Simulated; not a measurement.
# Quasiparticle gap of MgSiP2 (I-42d)

How far does one-shot GW move the HSE06 gap of MgSiP2 (I-42d)?

Main program and level: unnamed code; HSE06, then G0W0 on it, plane waves, PAW.

**The experiments to reproduce.**

- Gap 2.34 eV: optical gap from short-wave transmission cut-off at 0.53 um; UV-vis-NIR transmittance; bulk crystal (BaCl2 flux-grown crystal, polished wafer 0.5 mm thick) (“Uncovering a Vital Band Gap Mechanism of Pnictides”, 2022, pmc:9109059).

In doubt: masses and optical values from hybrid runs of this build are listed as unsure (step 3), which bears on the screening that GW takes from such a start.

### Step 1. The structure

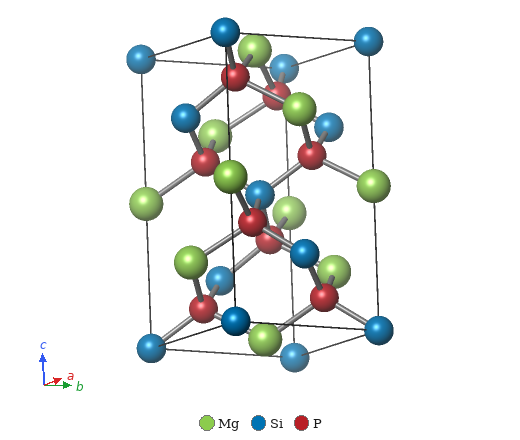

The cell as given, from a free direction (magnesium green, silicon blue, phosphorus red). This picture shows the conventional cell, with its axes. Bonds to atoms that aren't drawn are left out. Some periodic images of atoms are drawn too.

Geometry: measured cell, ions relaxed with LDA. The runs that relaxed it are not among those shown.

### Step 2. HSE06 levels on the mesh and at the corners of the zone

The screened hybrid is the usual rung above semilocal functionals: a quarter of exact exchange, cut off beyond a few ångström.

This step: DFT, HSE06, plane waves, PAW; PAW set soft_1.

input.yaml reads:

```yaml
crystal:
  lattice:
    - [-2.8605, 2.8605, 5.0475]
    - [2.8605, -2.8605, 5.0475]
    - [2.8605, 2.8605, -5.0475]
  atoms:
    - { symbol: Mg, position: [0.5, 0.5, 0.0] }
    - { symbol: Mg, position: [0.25, 0.75, 0.5] }
    - { symbol: Si, position: [0.0, 0.0, 0.0] }
    - { symbol: Si, position: [0.75, 0.25, 0.5] }
    - { symbol: P, position: [0.375, 0.3328759086, 0.4578759086] }
    - { symbol: P, position: [0.6671240914, 0.125, 1.0421240914] }
    - { symbol: P, position: [0.875, 0.9171240914, 0.5421240914] }
    - { symbol: P, position: [0.0828759086, 0.625, -0.0421240914] }
kpoints:
  mp_grid: { grid: [4, 4, 4] }
  band_path:
    path:
      - [0.0, 0.0, 0.0]
      - [0.0, 0.0, 0.5]
      - [0.25, 0.25, 0.25]
      - [0.0, 0.5, 0.0]
      - [0.5, 0.5, -0.5]
      - [0.33029181, 0.66970819, -0.33029181]
      - [-0.33029181, 0.33029181, 0.33029181]
      - [-0.16058362, 0.16058362, 0.5]
    npoints: 1
hamiltonian:
  xc: hse06
  pseudopotentials: { kind: paw, paw: { folder: soft_1 } }
scf:
  occupations: { method: fixed }
  n_extra_bands: 6
output:
  eigenvalues: true
```

On the command line:

```sh
$ dft run input.yaml --threads 24 --pin off --max-ram 110592MiB --backend cuda --events-out ev --progress --plain --runs-dir out --devices 1 --max-vram 157GiB
```

Numbers of over 12 decimals in the logs are rounded to 6 here.

The log of the run:

```text
scf.n_extra_bands = 6 over 24 filled bands (N_el = 48.0): the run solves 30 bands
GPUs: using 1 of 1 available (devices: 1).
Engine: dft, aarch64-unknown-linux-gnu
Pseudopotentials: kind: paw
Pseudopotential: Mg, paw, valence charge 10, recommended cutoff 420 eV (normal), soft_1/Mg.paw
Pseudopotential: Si, paw, valence charge 4, recommended cutoff 420 eV (normal), soft_1/Si.paw
Pseudopotential: P, paw, valence charge 5, recommended cutoff 420 eV (normal), soft_1/P.paw
Functional definition: HSE06
  parameter a = 0.25
  parameter omega = 0.11/bohr
  exchange = pbe_x - a*pbe_x_sr(omega) + a*exact_x_sr(omega)
  correlation = pbe_c
davidson cushion auto → on  (no smearing: the cushion is to keep the highest requested band from converging to the state above it; pin scf.eigensolver.cushion to override)
[...]
Crystal: 8 atoms, lattice volume = 165.204 Å³
Basis set: ecut = 420 eV, 3249 PW (Γ)
Bands: 30, of which v1, the nominal top of the filled ones, is band 24 counted from 1 (23 counted from 0)
Symmetry: 8 space group operations
Space group: I-42d (ITA 122), of the structure as read, at distance tolerance 5.5e-5 Å
k-points: 13 of 64 (time reversal used)
Non-local potential: Mg, projectors of the file, l = 0: 3, l = 1: 2, l = 2: 1
Non-local potential: Si, projectors of the file, l = 0: 2, l = 1: 2, l = 2: 1
Non-local potential: P, projectors of the file, l = 0: 2, l = 1: 2, l = 2: 1
PAW form: soft (Blöchl's): semilocal exchange-correlation on the pseudo side does not see the compensation charge
PAW frozen core: Mg, regenerated for the run's functional, and the local potential with it (the file was generated under x = pbe(κ = 0.804, μ = 0.219515), c = pbe(β = 0.066725))
PAW frozen core: Si, regenerated for the run's functional, and the local potential with it (the file was generated under x = pbe(κ = 0.804, μ = 0.219515), c = pbe(β = 0.066725))
PAW frozen core: P, regenerated for the run's functional, and the local potential with it (the file was generated under x = pbe(κ = 0.804, μ = 0.219515), c = pbe(β = 0.066725))
PAW one-centre angular grid: Mg, 110 points (default); XC on 96 Gauss nodes
PAW one-centre angular grid: Si, 110 points (default); XC on 64 Gauss nodes
PAW one-centre angular grid: P, 110 points (default); XC on 64 Gauss nodes
Initial density: superposition of atomic densities (chi_scale 0.1, normalization cell, long waves kept (reshape's long-wave potential 0.02 eV rms))
Initial wavefunctions: pseudopotential atomic-orbital guess
[...]
Functional: x = pbe(κ = 0.804, μ = 0.219515), c = pbe(β = 0.066725), warm-up for x = pbe(κ = 0.804, μ = 0.219515) + 0.25 (exact − pbe) at short range (hse, ω = 0.207870 Å⁻¹), c = pbe(β = 0.066725); HSE06 as pw.x's `hse` composes it (authors' and Libxc's form: `xc: wpbeh`)
SCF iter   1: F=—  HF=-8146.190636 eV  |F-HF|=—  |Δ(HF+E_count)|=         —  Δρ=4.43e-2  dr2=3.66e0  ethr=1.00e-1  ⟨swp⟩=5.4  Hψ=1336  notcnv=0
preconditioner: auto → none  [insulator: Δε(μ)=1.671 eV  Ē_g=8.374 eV  n_scr=34 (ndim 8)  ℏωp=16.3 eV  f_vac=0.000]
SCF iter   2: F=—  HF=-8145.494144 eV  |F-HF|=—  |Δ(HF+E_count)|=   6.96e-1  Δρ=1.85e-2  dr2=4.96e-1  ethr=7.63e-3  ⟨swp⟩=4.7  Hψ=1134  notcnv=0  defer=7
[...]
SCF iter   5: F=-8145.444981 eV  HF=-8145.444912 eV  |F-HF|=6.87e-5  |Δ(HF+E_count)|=   7.81e-5  Δρ=3.43e-4  dr2=1.50e-4  ethr=9.19e-6  ⟨swp⟩=3.2  Hψ=1037  notcnv=0  defer=1
SCF 1 stopped early in 5 iterations: F = -8145.444981 eV  dr2 = 1.50e-4
  greatest PAW one-centre occupation: 1.000 electrons in one spin orbital (limit 2), on the Mg atom at site 1 (counted from 0), in its partial waves of l = 0
[...]
Exchange kernel: α = 0.2500, screened, ω = 0.2079 Å⁻¹, Wigner–Seitz truncation, v(0) = 1046.6700 eV·Å³, q-mesh 4×4×4, nearest image of the exchange supercell L = 22.88 Å, pair-density grid 24×24×24, without the augmentation charges, whose exchange is taken in its separable form by FFT convolution over the k-point mesh (sized by the pseudopotential files, 36×36×36 at the most), smooth part of the exact exchange by density-matrix convolution in up to 3.53 GiB of GPU memory as planned if the GPU has room (build and FFT work areas not counted)
Frozen-core exchange: fock
SCF iter   1: F=—  HF=-8149.253917 eV  |F-HF|=—  |Δ(HF+E_count)|=         —  Δρ=3.85e-3  dr2=2.34e-2  ethr=3.13e-6  ⟨swp⟩=7.8  Hψ=2159  notcnv=0
preconditioner: auto → none  [insulator: Δε(μ)=1.890 eV  Ē_g=9.440 eV  n_scr=34 (ndim 8)  ℏωp=16.3 eV  f_vac=0.000]
SCF iter   2: F=—  HF=-8149.243620 eV  |F-HF|=—  |Δ(HF+E_count)|=   1.03e-2  Δρ=8.43e-4  dr2=2.24e-3  ethr=3.13e-6  ⟨swp⟩=4.8  Hψ=1468  notcnv=0
[...]
SCF iter   6: F=-8149.256809 eV  HF=-8149.256809 eV  |F-HF|=2.75e-9  |Δ(HF+E_count)|=   6.77e-6  Δρ=6.51e-6  dr2=7.76e-7  ethr=6.84e-9  ⟨swp⟩=4.0  Hψ=1187  notcnv=0
SCF 2 stopped early in 6 iterations: F = -8149.256809 eV  dr2 = 7.76e-7
hybrid outer 1: dexx = +1.589e-2 eV, tail = 4.58e-5 eV
[...]
Exchange kernel: α = 0.2500, screened, ω = 0.2079 Å⁻¹, Wigner–Seitz truncation, v(0) = 1046.6700 eV·Å³, q-mesh 4×4×4, nearest image of the exchange supercell L = 22.88 Å, pair-density grid 24×24×24, without the augmentation charges, whose exchange is taken in its separable form by FFT convolution over the k-point mesh (sized by the pseudopotential files, 36×36×36 at the most), smooth part of the exact exchange by density-matrix convolution in up to 3.53 GiB of GPU memory as planned if the GPU has room (build and FFT work areas not counted)
Frozen-core exchange: fock
SCF iter   1: F=—  HF=-8149.256603 eV  |F-HF|=—  |Δ(HF+E_count)|=         —  Δρ=2.56e-5  dr2=1.01e-6  ethr=4.77e-7  ⟨swp⟩=2.3  Hψ=862  notcnv=0
[...]
iter 2 solved again at ethr=1.49e-10 eV; its pass at ethr=1.86e-9 eV (dr2=7.16e-8 eV) is discarded
SCF iter   2: F=—  HF=-8149.256603 eV  |F-HF|=—  |Δ(HF+E_count)|=   3.72e-7  Δρ=8.22e-6  dr2=1.18e-7  ethr=1.49e-10  ⟨swp⟩=2.1  Hψ=2259  notcnv=0
SCF iter   3: F=-8149.256603 eV  HF=-8149.256603 eV  |F-HF|=4.44e-9  |Δ(HF+E_count)|=   1.16e-8  Δρ=3.02e-6  dr2=8.70e-9  ethr=1.49e-10  ⟨swp⟩=2.6  Hψ=878  notcnv=0
SCF 3 converged in 3 iterations: F = -8149.256603 eV  dr2 = 8.70e-9
hybrid outer 2: dexx = +6.148e-7 eV, tail = 4.45e-8 eV, Δε = 1.59e-3 eV (about 8.57e-5 eV left of the loop's levels)
[...]
NSCF: frozen V_eff on 8 k-points
hybrid SCF converged: 2 outer / 9 inner (+5 warm-up), last move |dexx| = 6.15e-7 eV, tail = 4.45e-8 eV
Stability not checked: this state was not tested for a lower state beside it, because the functional holds exact exchange (a hybrid, or Hartree-Fock), whose exchange loop this test does not read (fock_operator; see scf.lower_state_search)
Free energy (F): -8149.256603 eV
Frozen-core exchange: fock
Harris-Foulkes:  -8149.256603 eV  (|F-HF|=4.44e-9)
Internal energy: -8149.256603 eV  (E = F + TS)
E sigma→0 (E₀):  -8149.256603 eV
Fermi energy:    4.955852 eV
--- Per-component energies (eV) ---
  E_band       = -786.968138
  E_kinetic    = 501.552698
  E_local      = -4089.609749  (includes V_loc(G=0)·N_el)
  E_nonlocal   = 559.043334
  E_hartree    = 1434.691284
  E_xc         = -373.447262
  E_vxc        = -334.148177  (∫ρ·V_xc dr)
  E_exx        = -146.749976  (= α·E_x^exact, valence–valence)
  E_paw        = -3799.293010  (= ΣΔE_a)
  E_vpaw       = 0.309058  (= ΣTr[D̂ρ^β])
  E_aug_tail   = -0.000225  (compensation charges beyond the density's cutoff)
  E_ewald      = -2234.953094
  E_core_change = -0.490603  (= ΣΔE_core)
  E_smearing   = -0.000000  (= −TS)
  E_closure    = -0.000000  (closes the sum)
  Σ components = -8149.256603   (vs F -8149.256603, Δ=0.00e0)
--- Band table (eV; the first three rows and the last of 13) ---
  k-point 0: bands = [... 20 lower, 3.0172, 4.6104, 4.6104, 4.9559, 6.8888, 8.0891, 8.8429, 9.7301, ... 2 higher]
  k-point 1: bands = [... 20 lower, 3.3213, 3.8558, 4.0415, 4.4107, 7.7555, 8.9801, 9.6578, 9.7604, ... 2 higher]
  k-point 2: bands = [... 20 lower, 3.9517, 3.9517, 4.5084, 4.5084, 8.0969, 8.0969, 9.1814, 9.1814, ... 2 higher]
  k-point 12: bands = [... 20 lower, 2.9018, 2.9018, 4.2641, 4.2641, 7.5922, 7.5922, 7.6949, 7.6949, ... 2 higher]
```

Run time: 5.1 s. Hardware: 1 × NVIDIA GB200 with 24 threads of Arm Neoverse V2, shared host; peak memory 1.3 GiB.

Numbers from this step:

```
gap                     : 1.933 eV
valence top at          : Γ
conduction bottom at    : Γ
least direct gap        : 1.933 eV
exact-exchange fraction : 0.25
```

The gap is direct, at Γ.

### Step 3. G0W0 on the 4×4×4 mesh

Now the one-shot GW correction: screening in the RPA, then the self-energy of the levels asked for. This step takes PAW set soft_1 files.

This step: G0W0 on HSE06, plane waves, PAW; PAW set soft_1.

input.yaml, the sections that differ from step 2:

```yaml
kpoints:
  mp_grid: { grid: [4, 4, 4] }
scf:
  occupations: { method: fixed }
gw:
  n_empty_bands: 456
  ecut_chi: 114
  qp_bands: [v2, c2]
  qp_kpoints: band_edges
  screening: { model: contour_deformation }
# crystal, hamiltonian: as in step 2
# output: removed
```

The log of the run:

```text
GPUs: using 1 of 1 available (devices: 1).
[...]
Crystal: 8 atoms, lattice volume = 165.204 Å³
Basis set: ecut = 420 eV, 3249 PW (Γ)
Bands: 32, of which v1, the nominal top of the filled ones, is band 24 counted from 1 (23 counted from 0)
Symmetry: 8 space group operations
[...]
k-points: 13 of 64 (time reversal used)
[...]
SCF iter   1: F=—  HF=-8146.212074 eV  |F-HF|=—  |Δ(HF+E_count)|=         —  Δρ=4.43e-2  dr2=3.63e0  ethr=1.00e-1  ⟨swp⟩=6.2  Hψ=1464  notcnv=0
[...]
SCF iter   2: F=—  HF=-8145.492552 eV  |F-HF|=—  |Δ(HF+E_count)|=   7.20e-1  Δρ=1.85e-2  dr2=4.91e-1  ethr=7.56e-3  ⟨swp⟩=4.4  Hψ=1179  notcnv=0  defer=3
[...]
SCF iter   5: F=-8145.444979 eV  HF=-8145.444913 eV  |F-HF|=6.65e-5  |Δ(HF+E_count)|=   7.24e-5  Δρ=3.55e-4  dr2=1.62e-4  ethr=9.18e-6  ⟨swp⟩=3.1  Hψ=1102  notcnv=0
SCF 1 stopped early in 5 iterations: F = -8145.444979 eV  dr2 = 1.62e-4
[...]
Frozen-core exchange: fock
[...]
hybrid outer 1: dexx = +1.467e-2 eV, tail = 4.37e-5 eV
[...]
SCF 3 converged in 2 iterations: F = -8149.256603 eV  dr2 = 5.43e-8
[...]
k-point 12: bands = [... 20 lower, 2.9017, 2.9017, 4.2641, 4.2641, 7.5922, 7.5922, 7.6949, 7.6949, ... 1 higher]
  guard bands above this table: 3 of the run's 32 bands. The solve was not asked for them (output.publish_guard_bands: true or output.eigenvalues: true publishes all)
--- G₀W₀: contour deformation, 7 samples at zero and on the imaginary axis and 1 off it, 64 q-points, 456 empty bands' worth ---
  eigenvalues of the whole cell's RPA ε∞ on this k-mesh (on a slab, of 1 + 4πα/V) = 6.2915, 6.2915, 6.4159; static W/v taken at q = 0 is 0.157948
  bands read: the sum over 480 bands ends inside a degenerate multiplet in 1 slot, whose members it reads at an even weight; the widest, k=8: bands 480 to 481 (counted from 1) at 1/2 each
  gw.qp_kpoints: band_edges: 9 of 13 stored k-points solved, in 1 pass; an edge of the gap read off the rows below is read off those points alone
    valence top: of the k-points left out ik 5 came nearest to being solved in a further pass, in band 24 (counted from 1, as in the quasiparticle table): it holds the edge there only if its correction is more favourable than any solved in that band by at least 0.601 eV; those differ by 0.019 eV
    conduction bottom: of the k-points left out ik 8 came nearest to being solved in a further pass, in band 25 (counted from 1, as in the quasiparticle table): it holds the edge there only if its correction is more favourable than any solved in that band by at least 0.934 eV; those differ by 0.074 eV
    ik  band        ε_KS         Σx   Σc(E_QP)       V_xc       Z   E_QP_lin       E_QP  E_QP is
     0    23      4.6104   -15.7462     1.3337   -14.1271  0.7800     4.3241     4.3249  root
     0    24      4.9558   -15.5507     1.2449   -14.0243  0.7808     4.6736     4.6744  root
     0    25      6.8887    -5.2856    -3.4398    -8.7314  0.8088     6.8948     6.8948  root
     0    26      8.0891    -5.8737    -3.6849    -9.6136  0.8047     8.1441     8.1441  root
     1    23      4.0414   -15.0488     1.4519   -13.3172  0.7747     3.7607     3.7616  root
     1    24      4.4107   -15.5197     1.4240   -13.8063  0.7768     4.1203     4.1212  root
     1    25      7.7555    -5.6023    -3.6301    -9.2521  0.8042     7.7752     7.7752  root
     1    26      8.9800    -7.9691    -4.0146   -12.0952  0.7860     9.0916     9.0914  root
     2    23      4.5083   -15.4189     1.4579   -13.6711  0.7751     4.2176     4.2185  root
     2    24      4.5083   -15.4189     1.4579   -13.6711  0.7751     4.2176     4.2185  root
     2    25      8.0969    -7.2425    -3.7327   -11.0526  0.7978     8.1743     8.1742  root
     2    26      8.0969    -7.2425    -3.7327   -11.0526  0.7978     8.1743     8.1742  root
     3    23      4.3323   -15.3435     1.4029   -13.6524  0.7772     4.0432     4.0440  root
     3    24      4.6549   -15.4258     1.3254   -13.8158  0.7788     4.3696     4.3704  root
     3    25      7.9061    -5.5981    -3.6475    -9.2539  0.8023     7.9143     7.9143  root
     3    26      8.6441    -6.7990    -3.8016   -10.6654  0.7949     8.7088     8.7088  root
     4    23      4.2950   -15.4583     1.4899   -13.6804  0.7745     4.0060     4.0070  root
     4    24      4.4637   -15.2301     1.4469   -13.4895  0.7752     4.1690     4.1699  root
     4    25      8.3965    -7.2268    -3.8148   -11.1218  0.7937     8.4768     8.4767  root
     4    26      8.6166    -7.0966    -3.8458   -11.0140  0.7935     8.6883     8.6882  root
     6    23      4.3295   -15.3836     1.4855   -13.6055  0.7748     4.0360     4.0370  root
     6    24      4.6419   -15.4734     1.3691   -13.8182  0.7776     4.3548     4.3557  root
     6    25      8.0295    -6.3573    -3.7058   -10.1159  0.7997     8.0823     8.0823  root
     6    26      8.2023    -6.6618    -3.7600   -10.4867  0.7991     8.2672     8.2672  root
     9    23      4.0142   -15.2655     1.6077   -13.3666  0.7710     3.7220     3.7230  root
     9    24      4.5933   -15.3503     1.4084   -13.6496  0.7765     4.3000     4.3009  root
     9    25      7.6887    -6.3355    -3.6304   -10.0145  0.8016     7.7373     7.7372  root
     9    26      8.0651    -6.1386    -3.7175    -9.9026  0.8012     8.1116     8.1116  root
    10    23      4.2484   -15.4111     1.4761   -13.6478  0.7747     3.9603     3.9612  root
    10    24      4.6151   -15.1938     1.4054   -13.4908  0.7762     4.3165     4.3174  root
    10    25      8.0577    -6.7031    -3.7478   -10.5214  0.7976     8.1283     8.1282  root
    10    26      8.9821    -6.6166    -3.9724   -10.6548  0.7935     9.0480     9.0479  root
    12    23      4.2641   -15.2411     1.5980   -13.3428  0.7718     3.9627     3.9638  root
    12    24      4.2641   -15.2411     1.5980   -13.3428  0.7718     3.9627     3.9638  root
    12    25      7.5922    -5.7775    -3.5661    -9.3540  0.8056     7.6026     7.6026  root
    12    26      7.5922    -5.7775    -3.5661    -9.3540  0.8056     7.6026     7.6026  root
```

Wall time 25 s (1 × NVIDIA GB200 with 24 threads); peak memory 2.1 GiB; 65 s of CPU time.

Numbers from this step:

```yaml
bands_summed: 480
rpa_eps_infinity_on_this_mesh_eigenvalues: 6.292, 6.292, 6.416
plane_waves_in_the_screening_matrix: 437
q_points_in_the_mesh: 64
g0w0_gap_on_the_mesh: 2.220 eV
k_of_the_valence_top: 0, 0, 0
k_of_the_conduction_bottom: 0, 0, 0
starting_gap_on_the_mesh: 1.933 eV
z_at_the_valence_top: 0.7808
z_at_the_conduction_bottom: 0.8088
least_direct_g0w0_gap_on_the_computed_points: 2.220 eV
```

The gap on the mesh goes from 1.93 eV to 2.22 eV, a correction of +0.29 eV. Between the two edge states, bare exchange in place of the xc potential would open the gap by 4.97 eV, and correlation takes back 4.68 eV.

Limits: finite bands, cutoff and mesh. v1 is the top filled band, c1 the lowest empty one. Levels before and after the correction, in eV, zero at the valence-band top of each column:

```csv
,conduction bottom,valence top
HSE06,1.93,0.00
G0W0,2.22,0.00
```

```csv
,level,occupation,energy (eV)
HSE06,Γ v2,2,-0.345
HSE06,Γ v1,2,0.000
HSE06,Γ c1,0,1.933
HSE06,Γ c2,0,3.133
G0W0,Γ v2,2,-0.349
G0W0,Γ v1,2,0.000
G0W0,Γ c1,0,2.220
G0W0,Γ c2,0,3.470
```

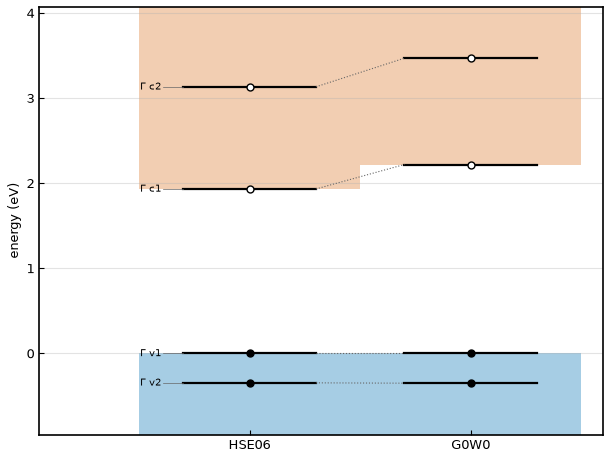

Levels before and after the correction. Shaded: valence and conduction bands. Filled marks are occupied levels, open marks empty ones.

Mean over the mesh in bins of 0.25 1/Å. Table of static inverse dielectric function, diagonal by length of q+G:

```csv
length of q+G (Å⁻¹),"static inverse dielectric function, diagonal"
0.31,0.187
0.51,0.229
0.76,0.295
1.02,0.372
1.25,0.438
1.50,0.510
1.76,0.580
2.01,0.643
2.25,0.700
2.51,0.748
2.75,0.787
3.00,0.821
3.25,0.851
3.50,0.876
3.75,0.899
4.00,0.920
4.25,0.936
4.50,0.950
4.75,0.962
5.00,0.971
5.25,0.978
5.42,0.982
```

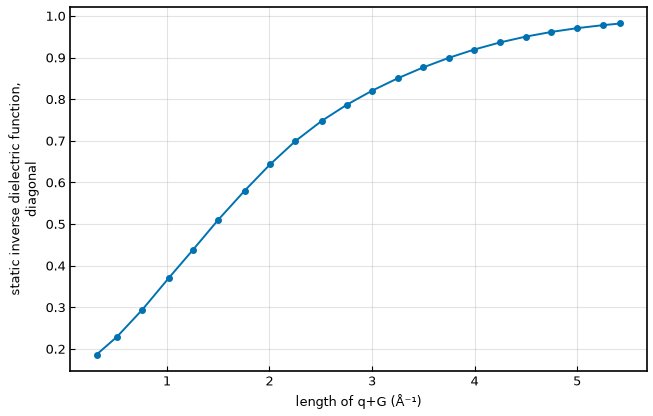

Static inverse dielectric function, diagonal against length of q+G.

How the two edges are built up, in eV (the quasiparticle level is the starting level plus Σx plus Σc less Vxc):

```csv
run,edge,start,Σx,Σc,Vxc,Z,QP
G0W0,valence top,4.96,-15.55,1.24,-14.02,0.78,4.67
G0W0,conduction bottom,6.89,-5.29,-3.44,-8.73,0.81,6.89
```

For a hybrid start, Vxc holds its share of exact exchange.

### Step 4. Outcome

| Item | Value |
| --- | --- |
| HSE06 gap | 1.93 eV, direct |
| G0W0 gap on the mesh | 2.22 eV, from k = Γ to k = Γ |
| GW settings | 4×4×4 mesh, 456 empty bands, screening to 114 eV, PAW set soft_1 files |
| known limits | not at the basis limit |

In words: The correction moves the gap on the mesh from 1.93 eV to 2.22 eV (+0.29 eV): the valence edge shifts by −0.28 eV and the conduction edge by +0.01 eV on the run's own scale. Z is 0.78 and 0.81 at the edges, as usual for well-defined quasiparticles. The GW step took 25 s, about 5.0 times the 5.1 s of the HSE06 step. Bands and cutoff are finite, so the gap is not at the basis limit. The miss can reach some tenths of an eV and take either sign; the mesh is an error of its own. Against experiment, by G0W0@HSE06: the gap of 2.22 eV lies −0.12 eV from the measured 2.34 eV (optical, 2022). An exciton line or allowed optical edge lies below the quasiparticle gap by the binding energy; a forbidden edge can push the onset above it. The calculation has static nuclei and no excitons; a measured gap holds zero-point and thermal motion, which mostly lowers it.

[Paths, hosts, dates, memory and timing lines, banners, echoed tables and standing remarks are left out of the program output.]

[Logs are printed without paths, hosts, clocks, repeated set-up lines and the standing remarks that a program may print on its own settings, such as how far it seeks lower states.]

[Runs of the session that timed out or met a known fault of the program may be left out.]

[Cells called generated may have been cut or substituted from an entry of the Crystallography Open Database or the Materials Project.]

[Hosts, paths, dates, database ids (printed as entryN), source tags and the programs' standing remarks are cut or masked in the printed files.]
